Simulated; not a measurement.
# SiC (F-43m): Se_C, q = 0

How does the lattice of SiC (F-43m) respond to Se_C at charge 0, and which states lie at the filling edge? The model is a cell of 54 host atoms with 1 C taken out and 1 Se put in.

Main program and level: unnamed code; plane-wave PAW DFT, r2SCAN; relaxation and single points of a defect supercell.

**1. The structure**

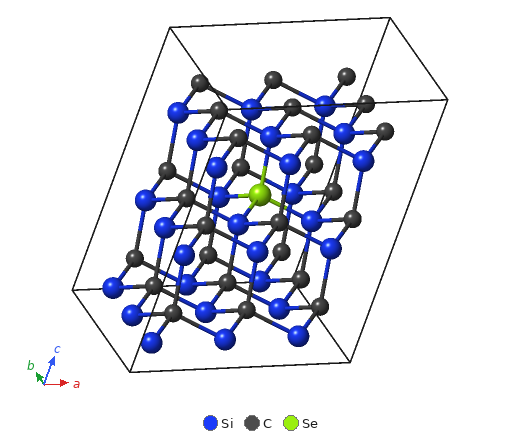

Start, viewed from a free direction; silicon blue, carbon dark grey, selenium green.

The cell holds 54 atoms: 27 Si, 26 C and 1 Se. Cell: a = 9.242 Å, b = 9.242 Å, c = 9.242 Å, α = 60.0°, β = 60.0°, γ = 60.0°. It derives from SiC (space group F-43m). Nearest the centre at fractional (0.417, 0.417, 0.417): Se28 at 0.00 Å, Si29 at 1.89 Å, Si33 at 1.89 Å, Si45 at 1.89 Å, Si27 at 1.89 Å, C46 at 3.08 Å, C34 at 3.08 Å, C16 at 3.08 Å.

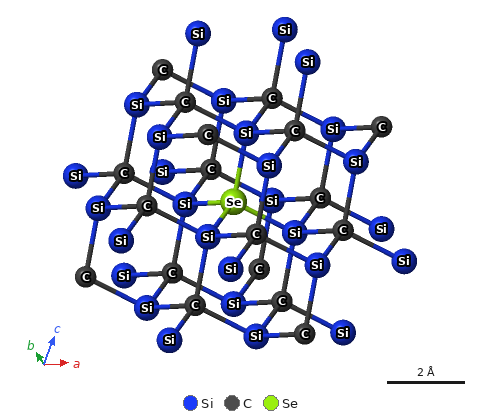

The atoms within 5 Å of the centre.

Structure file:

```xyz
54
Lattice="0.0000 6.5349 6.5349 6.5349 0.0000 6.5349 6.5349 6.5349 0.0000" Properties=species:S:1:pos:R:3 pbc="T T T"
Si    0.0000    0.0000    0.0000
C     1.0891    1.0891    1.0891
Si    2.1783    2.1783    0.0000
C     3.2674    3.2674    1.0891
Si    4.3566    4.3566    0.0000
C     5.4457    5.4457    1.0891
Si    2.1783    0.0000    2.1783
C     3.2674    1.0891    3.2674
Si    4.3566    2.1783    2.1783
C     5.4457    3.2674    3.2674
Si    6.5349    4.3566    2.1783
C     7.6240    5.4457    3.2674
Si    4.3566    0.0000    4.3566
C     5.4457    1.0891    5.4457
Si    6.5349    2.1783    4.3566
C     7.6240    3.2674    5.4457
Si    8.7132    4.3566    4.3566
C     9.8023    5.4457    5.4457
Si    0.0000    2.1783    2.1783
C     1.0891    3.2674    3.2674
Si    2.1783    4.3566    2.1783
C     3.2674    5.4457    3.2674
Si    4.3566    6.5349    2.1783
C     5.4457    7.6240    3.2674
Si    2.1783    2.1783    4.3566
C     3.2674    3.2674    5.4457
Si    4.3566    4.3566    4.3566
Se    5.4457    5.4457    5.4457
Si    6.5349    6.5349    4.3566
C     7.6240    7.6240    5.4457
Si    4.3566    2.1783    6.5349
C     5.4457    3.2674    7.6240
Si    6.5349    4.3566    6.5349
C     7.6240    5.4457    7.6240
Si    8.7132    6.5349    6.5349
C     9.8023    7.6240    7.6240
Si    0.0000    4.3566    4.3566
C     1.0891    5.4457    5.4457
Si    2.1783    6.5349    4.3566
C     3.2674    7.6240    5.4457
Si    4.3566    8.7132    4.3566
C     5.4457    9.8023    5.4457
Si    2.1783    4.3566    6.5349
C     3.2674    5.4457    7.6240
Si    4.3566    6.5349    6.5349
C     5.4457    7.6240    7.6240
Si    6.5349    8.7132    6.5349
C     7.6240    9.8023    7.6240
Si    4.3566    4.3566    8.7132
C     5.4457    5.4457    9.8023
Si    6.5349    6.5349    8.7132
C     7.6240    7.6240    9.8023
Si    8.7132    8.7132    8.7132
C     9.8023    9.8023    9.8023
```

Screening for the image-charge correction: ε∞ = 7.06, ε0 = 10.43, computed on the host (DFPT, PBEsol, on the r2SCAN cell), and a cell off the functional's own equilibrium shifts the ionic part.

The cell's shortest repeat is 9.2 Å.

**2. Relaxing the atoms, r2SCAN**

Random displacements of about 0.05 Å break the site symmetry at the start, so that the relaxation can reach a distorted minimum if there is one. Forces are taken on a 2×2×2 shifted mesh.

Contents of q0.relax/input.yaml:

```yaml
crystal:
  lattice:
    - [0.0, 2.17829624, 2.17829624]
    - [2.17829624, 0.0, 2.17829624]
    - [2.17829624, 2.17829624, 0.0]
  atoms:
    - { symbol: Si, position: [0.0, 0.0, 0.0] }
    - { symbol: C, position: [0.25, 0.25, 0.25] }
  supercell: [3, 3, 3]
  defects: [{ substitution: { at: 27, symbol: Se } }]
basis:
  ecutwfc: 500
  xc_grid: 2
hamiltonian:
  xc: r2scan
  pseudopotentials: { kind: paw, paw: { folder: soft_1 } }
kpoints:
  mp_grid: { grid: [2, 2, 2], shift: [0.5, 0.5, 0.5] }
scf:
  occupations: { method: fixed }
  max_iter: 60
output:
  forces: true
  charged_corrections: { epsilon: 7.06, static_epsilon: 10.43 }
relax:
  f_tol: 0.02
  max_steps: 80
  random_displacement: { amplitude: 0.05, seed: 1524 }
checkpoint:
  write: "../q0.relax.run"
  compress: false
  write_wavefunctions: true
  write_every: 100000
```

Run with:

```console
dft run input.yaml --threads 4 --pin off --max-ram 7536MiB --backend cpu --events-out ev --progress --plain --runs-dir out
```

Numbers of over 12 decimals in the logs are rounded to 6 here.

Log:

```text
[... repeated set-up lines and file paths are left out, and long positions are rounded to six places ...]
Engine: dft, aarch64-unknown-linux-gnu
Pseudopotentials: kind: paw
Pseudopotential: Si, paw, valence charge 4, recommended cutoff 500 eV (meta_gga), soft_1/Si.paw
Pseudopotential: C, paw, valence charge 4, recommended cutoff 500 eV (meta_gga), soft_1/C.paw
Pseudopotential: Se, paw, valence charge 16, recommended cutoff 500 eV (meta_gga), soft_1/Se.paw
Functional definition: r2SCAN
  parameter k0 = 0.174
  parameter k1 = 0.065
  parameter a1 = 4.9479
  exchange = r2scan_x(k0 = k0, k1 = k1, a1 = a1)
  correlation = r2scan_c
Crystal: 54 atoms, lattice volume = 558.142 Å³
Basis set: ecut = 500 eV, 14163 PW (Γ), exchange–correlation on 144×144×144 points (8 copies of the dense FFT grid, shifted against one another)
Bands: 168, of which v1, the nominal top of the filled ones, is band 114 counted from 1 (113 counted from 0)
Symmetry: 1 space group operations
k-points: 4 of 8 (time reversal used)
Non-local potential: Si, projectors of the file, l = 0: 2, l = 1: 2, l = 2: 1
Non-local potential: C, projectors of the file, l = 0: 2, l = 1: 2, l = 2: 1
Non-local potential: Se, projectors of the file, l = 0: 2, l = 1: 2, l = 2: 3, l = 3: 1
PAW form: soft (Blöchl's): semilocal exchange-correlation on the pseudo side does not see the compensation charge
PAW frozen core: Si, regenerated for the run's functional (the file was generated under x = pbe(κ = 0.804, μ = 0.219515), c = pbe(β = 0.066725))
PAW frozen core: C, regenerated for the run's functional (the file was generated under x = pbe(κ = 0.804, μ = 0.219515), c = pbe(β = 0.066725))
PAW frozen core: Se, regenerated for the run's functional (the file was generated under x = pbe(κ = 0.804, μ = 0.219515), c = pbe(β = 0.066725))
PAW one-centre angular grid: Si, 302 points (default); XC on 160 Gauss nodes
PAW one-centre angular grid: C, 302 points (default); XC on 219 of its mesh's 2255 points in the sphere
PAW one-centre angular grid: Se, 590 points (default); XC on 160 Gauss nodes
Initial density: superposition of atomic densities (chi_scale 0.1, normalization cell, long waves kept (reshape's long-wave potential 0.07 eV rms))
Initial wavefunctions: pseudopotential atomic-orbital guess
Functional: x = r2scan, c = r2scan; τ floored in thin density (d = 2e-4 eV/Å³)
SCF iter   1: F=—  HF=-29309.514458 eV  |F-HF|=—  |Δ(HF+E_count)|=         —  Δρ=1.33e-1  dr2=1.30e2  dr2_τ=1.37e1  ethr=3.10e-3  ⟨swp⟩=5.0  Hψ=2329  notcnv=0  defer=203
preconditioner: auto → Resta (q_TF=auto, 2.350 Å⁻¹)  ε∞=3.9  [insulator: Δε(μ)=0.063 eV  Ē_g=13.655 eV  n_scr=112 (ndim 8)  ℏωp=23.2 eV  f_vac=0.000  ε∞_Penn≈3.9]
SCF iter   2: F=—  HF=-29277.476985 eV  |F-HF|=—  |Δ(HF+E_count)|=    3.20e1  Δρ=4.96e-2  dr2=1.31e1  dr2_τ=1.44e0  ethr=3.10e-3  ⟨swp⟩=4.0  Hψ=1440  notcnv=0  defer=202
SCF iter   3: F=—  HF=-29277.814301 eV  |F-HF|=—  |Δ(HF+E_count)|=   3.37e-1  Δρ=1.88e-2  dr2=1.30e0  dr2_τ=4.20e-2  ethr=3.10e-3  ⟨swp⟩=3.0  Hψ=1063  notcnv=0  defer=207
SCF iter   4: F=—  HF=-29278.094332 eV  |F-HF|=—  |Δ(HF+E_count)|=   2.80e-1  Δρ=3.14e-3  dr2=8.26e-2  dr2_τ=2.78e-3  ethr=5.69e-4  ⟨swp⟩=3.0  Hψ=858  notcnv=0  defer=206
SCF iter   5: F=—  HF=-29278.081777 eV  |F-HF|=—  |Δ(HF+E_count)|=   1.26e-2  Δρ=1.08e-3  dr2=7.04e-3  dr2_τ=2.86e-4  ethr=3.62e-5  ⟨swp⟩=3.5  Hψ=953  notcnv=0  defer=208
SCF iter   6: F=—  HF=-29278.082257 eV  |F-HF|=—  |Δ(HF+E_count)|=   4.79e-4  Δρ=9.13e-4  dr2=7.44e-3  dr2_τ=1.02e-4  ethr=3.09e-6  ⟨swp⟩=3.0  Hψ=1132  notcnv=0  defer=208
SCF iter   7: F=—  HF=-29278.083146 eV  |F-HF|=—  |Δ(HF+E_count)|=   8.89e-4  Δρ=1.25e-3  dr2=1.46e-2  dr2_τ=1.22e-4  ethr=3.09e-6  ⟨swp⟩=2.8  Hψ=926  notcnv=0  defer=208
SCF iter   8: F=—  HF=-29278.082450 eV  |F-HF|=—  |Δ(HF+E_count)|=   6.95e-4  Δρ=5.67e-4  dr2=2.93e-3  dr2_τ=9.84e-6  ethr=3.09e-6  ⟨swp⟩=1.0  Hψ=479  notcnv=0  defer=208
SCF iter   9: F=—  HF=-29278.082366 eV  |F-HF|=—  |Δ(HF+E_count)|=   8.47e-5  Δρ=3.02e-4  dr2=8.35e-4  dr2_τ=2.80e-6  ethr=1.29e-6  ⟨swp⟩=1.0  Hψ=479  notcnv=0  defer=208
SCF iter  10: F=—  HF=-29278.082339 eV  |F-HF|=—  |Δ(HF+E_count)|=   2.64e-5  Δρ=1.09e-4  dr2=1.08e-4  dr2_τ=1.65e-6  ethr=3.66e-7  ⟨swp⟩=1.2  Hψ=480  notcnv=0  defer=208
SCF iter  11: F=—  HF=-29278.082338 eV  |F-HF|=—  |Δ(HF+E_count)|=   1.36e-6  Δρ=5.72e-5  dr2=3.11e-5  dr2_τ=1.06e-7  ethr=4.73e-8  ⟨swp⟩=1.5  Hψ=481  notcnv=0  defer=208
SCF iter  12: F=-29278.082335 eV  HF=-29278.082337 eV  |F-HF|=2.50e-6  |Δ(HF+E_count)|=   8.26e-7  Δρ=2.74e-5  dr2=6.59e-6  dr2_τ=5.77e-8  ethr=4.39e-9  ⟨swp⟩=5.0  Hψ=2015  notcnv=0
SCF 1 converged in 12 iterations: F = -29278.082335 eV  dr2 = 6.59e-6
  greatest PAW one-centre occupation: 1.000 electrons in one spin orbital (limit 2), on the Se atom at site 27 (counted from 0), in its partial waves of l = 2
relax step   1: F+E_penalty+E_count = -29278.08233453 eV  Δ(F+E_penalty+E_count) = +0.000e0 eV  max|allowed force component| = 9.390e0 eV/Å  Δτ_max = 0.0000 Å  (12 SCF iters, dr2 threshold 1.00e-5 eV, accepted)
[... the SCF cycles and remarks between the steps are left out from here to the last step ...]
relax step   2: F+E_penalty+E_count = -29285.54487824 eV  Δ(F+E_penalty+E_count) = -7.463e0 eV  max|allowed force component| = 3.923e0 eV/Å  Δτ_max = 0.1949 Å  (5 SCF iters, dr2 threshold 1.00e-4 eV, accepted)
relax step   3: F+E_penalty+E_count = -29287.62821207 eV  Δ(F+E_penalty+E_count) = -2.083e0 eV  max|allowed force component| = 3.832e-1 eV/Å  Δτ_max = 0.1915 Å  (6 SCF iters, dr2 threshold 1.00e-4 eV, accepted)
relax step   4: F+E_penalty+E_count = -29287.66452549 eV  Δ(F+E_penalty+E_count) = -3.631e-2 eV  max|allowed force component| = 8.077e-2 eV/Å  Δτ_max = 0.0198 Å  (5 SCF iters, dr2 threshold 9.18e-6 eV, accepted)
relax step   5: F+E_penalty+E_count = -29287.66661789 eV  Δ(F+E_penalty+E_count) = -2.092e-3 eV  max|allowed force component| = 9.749e-2 eV/Å  Δτ_max = 0.0150 Å  (5 SCF iters, dr2 threshold 4.08e-7 eV, accepted)
relax step   6: F+E_penalty+E_count = -29287.66770896 eV  Δ(F+E_penalty+E_count) = -1.091e-3 eV  max|allowed force component| = 1.510e-2 eV/Å  Δτ_max = 0.0034 Å  (4 SCF iters, dr2 threshold 5.94e-7 eV, accepted)
iter 1 solved again at ethr=1.26e-10 eV; its pass at ethr=3.10e-3 eV (dr2=2.87e-7 eV) is discarded
SCF iter   1: F=—  HF=-29287.667709 eV  |F-HF|=—  |Δ(HF+E_count)|=         —  Δρ=7.87e-6  dr2=2.87e-7  dr2_τ=1.10e-8  ethr=1.26e-10  ⟨swp⟩=1.0  Hψ=1580  notcnv=0  defer=208
SCF iter   2: F=-29287.667709 eV  HF=-29287.667709 eV  |F-HF|=4.01e-8  |Δ(HF+E_count)|=   6.15e-8  Δρ=4.76e-6  dr2=9.94e-8  dr2_τ=1.76e-9  ethr=4.39e-11  ⟨swp⟩=2.2  Hψ=1955  notcnv=0
SCF 7 converged in 2 iterations: F = -29287.667709 eV  dr2 = 9.94e-8
relax step   7: F+E_penalty+E_count = -29287.66770901 eV  Δ(F+E_penalty+E_count) = -5.168e-8 eV  max|allowed force component| = 1.506e-2 eV/Å  Δτ_max = 0.0000 Å  (2 SCF iters, accepted)
NSCF: frozen V_eff on 4 k-points
the band table was solved once a step of the walk had ended and its energy, with any forces and stress, was formed, with the checks that follow a solve (3888 applications of the Hamiltonian). They found nothing against the state; [...]
iter 1 solved again at ethr=4.36e-11 eV; its pass at ethr=3.10e-3 eV (dr2=9.94e-8 eV) is discarded
SCF iter   1: F=—  HF=-29287.667709 eV  |F-HF|=—  |Δ(HF+E_count)|=         —  Δρ=4.76e-6  dr2=9.94e-8  dr2_τ=1.76e-9  ethr=4.36e-11  ⟨swp⟩=1.0  Hψ=1880  notcnv=0
SCF iter   2: F=-29287.667709 eV  HF=-29287.667709 eV  |F-HF|=1.83e-8  |Δ(HF+E_count)|=   3.13e-8  Δρ=2.97e-6  dr2=4.04e-8  dr2_τ=6.33e-10  ethr=4.36e-11  ⟨swp⟩=3.0  Hψ=1598  notcnv=0
SCF 8 converged in 2 iterations: F = -29287.667709 eV  dr2 = 4.04e-8
NSCF: frozen V_eff on 4 k-points
the band table was solved once a step of the walk had ended and its energy, with any forces and stress, was formed, with the checks that follow a solve (2494 applications of the Hamiltonian). They found nothing against the state; [...]
SCF converged after 2 iterations
Free energy (F): -29287.667709 eV
Harris-Foulkes:  -29287.667709 eV  (|F-HF|=1.83e-8)
Internal energy: -29287.667709 eV  (E = F + TS)
E sigma→0 (E₀):  -29287.667709 eV
Fermi energy:    11.937252 eV
--- Per-component energies (eV) ---
  E_band       = 364.164156
  E_kinetic    = 3663.107876
  E_local      = -5557.207393  (includes V_loc(G=0)·N_el)
  E_nonlocal   = 813.531614
  E_hartree    = 2483.937815
  E_xc         = -2783.273483
  E_vxc        = -3229.415353  (∫ρ·V_xc dr)
  E_paw        = -18778.183867  (= ΣΔE_a)
  E_vpaw       = -444.290345  (= ΣTr[D̂ρ^β])
  E_aug_tail   = 0.000418  (compensation charges beyond the density's cutoff)
  E_vtau       = 150.562455  (kinetic-family band-sum trace: ∫τ·v_τ [+ j·A + Jᵃ·Aᵃ] dr)
  E_ewald      = -9125.108113
  E_core_change = -4.472575  (= ΣΔE_core)
  E_smearing   = -0.000000  (= −TS)
  E_closure    = 0.000000  (closes the sum)
  Σ components = -29287.667709   (vs F -29287.667709, Δ=0.00e0)
--- Forces (eV/Å), atoms counted from 1 ---
  atom   1  Si     0.00661104     0.00413998     0.00115539
  atom   2  C      0.00679916     0.00273818     0.00399600
  [... 9 atoms left out ...]
  atom  12  C     -0.00317707     0.00250626     0.00403963
  [... 3 atoms left out ...]
  atom  16  C     -0.00125674     0.00338194     0.00101829
  [... 10 atoms left out ...]
  atom  27  Si    -0.00478905    -0.00295004     0.00367024
  atom  28  Se     0.00899376    -0.01313302     0.00380798
  atom  29  Si     0.01381987     0.00543359     0.00135679
  atom  30  C     -0.00974065    -0.00025722    -0.00419256
  [... 2 atoms left out ...]
  atom  33  Si    -0.00236147     0.01070543    -0.00224519
  atom  34  C     -0.00604644    -0.00516787    -0.00366149
  [... 10 atoms left out ...]
  atom  45  Si    -0.00000681     0.01093382     0.01497359
  atom  46  C     -0.00329231    -0.00644297    -0.00714303
  [... 8 atoms left out ...]
  max |Σ_I F_I| component: 4.48e-3 eV/Å
--- Band table (eV) ---
  k-point 0: bands = ["-39.0623", "-39.0621", "-39.0588", "-39.0471", [... 160 left out ...] "18.1210", "18.5228", "18.6468", "18.6469"]
  k-point 1: bands = ["-39.0623", "-39.0621", "-39.0588", "-39.0471", [... 160 left out ...] "18.3443", "18.3447", "18.3989", "18.4957"]
  [... further k-points left out ...]
--- Relaxed structure (7 steps of the walk, 7 accepted, 0 SCFs on fresh bases) ---
  F+E_penalty+E_count = -29287.66770901 eV   max|allowed force component| = 1.506e-2 eV/Å
  atoms:
    - { symbol: Si, position: [0.000307, 0.000324, -0.001186] }
    - { symbol: C, position: [0.083656, 0.083659, 0.082194] }
    [... 9 atoms left out ...]
    - { symbol: C, position: [0.079605, 0.418033, 0.751759] }
    [... 3 atoms left out ...]
    - { symbol: C, position: [0.079586, 0.753208, 0.416596] }
    [... 10 atoms left out ...]
    - { symbol: Si, position: [0.317047, 0.317088, 0.315639] }
    - { symbol: Se, position: [0.416576, 0.416578, 0.415118] }
    - { symbol: Si, position: [0.318443, 0.318407, 0.711788] }
    - { symbol: C, position: [0.418065, 0.418140, 0.751780] }
    [... 2 atoms left out ...]
    - { symbol: Si, position: [0.318366, 0.713440, 0.316923] }
    - { symbol: C, position: [0.418103, 0.753246, 0.416679] }
    [... 10 atoms left out ...]
    - { symbol: Si, position: [0.713198, 0.318424, 0.317002] }
    - { symbol: C, position: [0.753245, 0.418098, 0.416645] }
    [... 8 atoms left out ...]
```

Elapsed: 2.8 min, on 4 threads of Arm Neoverse V1, shared host; peak memory 2.9 GiB.

Step by step:

| step | energy less that of the first step (eV) | largest force component (eV/Å) |
| --- | --- | --- |
| 1 | 0.0000 | 9.3901 |
| 2 | -7.4625 | 3.9232 |
| 3 | -9.5459 | 0.3832 |
| 4 | -9.5822 | 0.0808 |
| 5 | -9.5843 | 0.0975 |
| 6 | -9.5854 | 0.0151 |
| 7 | -9.5854 | 0.0151 |

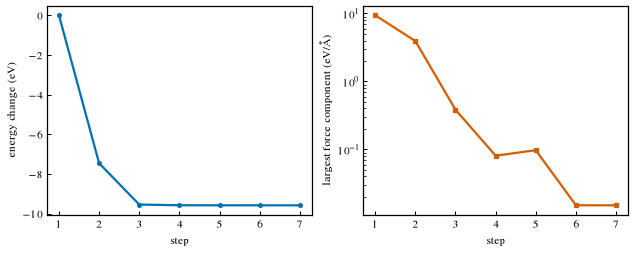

Energy and largest force along the relaxation.

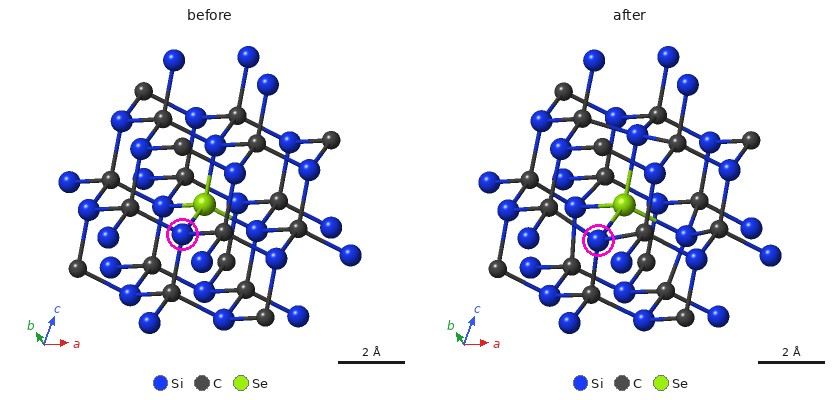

Before and after: the atoms that start within 5 Å of the centre. Si27, which moves most, is ringed if it is among them.

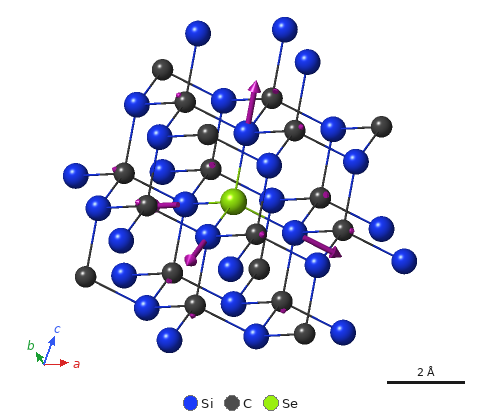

Displacements in the relaxation from the typed sites near the centre, exaggerated, the mean shift taken out; the longest in the cell stands for 0.38 Å.

The atoms that moved most (Å, from the sites as typed, ahead of the random displacement, the mean shift of all atoms taken out):

| atom | dx | dy | dz | length |
| --- | --- | --- | --- | --- |
| Si27 | -0.219 | -0.219 | -0.219 | 0.379 |
| Si33 | 0.202 | -0.202 | 0.202 | 0.349 |
| Si29 | 0.201 | 0.201 | -0.201 | 0.348 |
| Si45 | -0.201 | 0.201 | 0.200 | 0.348 |
| C26 | -0.025 | -0.026 | 0.018 | 0.040 |
| C10 | 0.018 | -0.026 | -0.025 | 0.040 |
| C22 | -0.025 | 0.017 | -0.026 | 0.040 |
| C34 | 0.025 | 0.013 | 0.024 | 0.037 |

The largest force component ends at 0.0151 eV/Å, within the tolerance of 0.02 eV/Å. The energy fell by 9.59 eV, counted from the randomly displaced start.

Neighbours of Se28 at the end:

| atom | distance (Å) |
| --- | --- |
| Si45 | 2.238 |
| Si29 | 2.239 |
| Si33 | 2.240 |
| Si27 | 2.252 |
| C22 | 3.106 |
| C26 | 3.106 |
| C10 | 3.106 |
| C40 | 3.113 |
| C44 | 3.113 |
| C12 | 3.113 |
| C32 | 3.113 |
| C24 | 3.113 |
| C16 | 3.113 |
| C30 | 3.126 |
| C46 | 3.126 |
| C34 | 3.126 |

(Part 1 of 2 ends here.)

[Logs are printed without paths, hosts, clocks, repeated set-up lines and the standing remarks that a program may print on its own settings, such as how far it seeks lower states.]

[Hosts, paths, dates, database ids (printed as entryN), source tags and the programs' standing remarks are cut or masked in the printed files.]

[A defect's name tells the site on which it was built; relaxed atoms can leave that site.]

[For some hosts the program warned that the k-mesh of the response run may be too coarse for force constants and the static dielectric constant; such warnings are not shown here.]
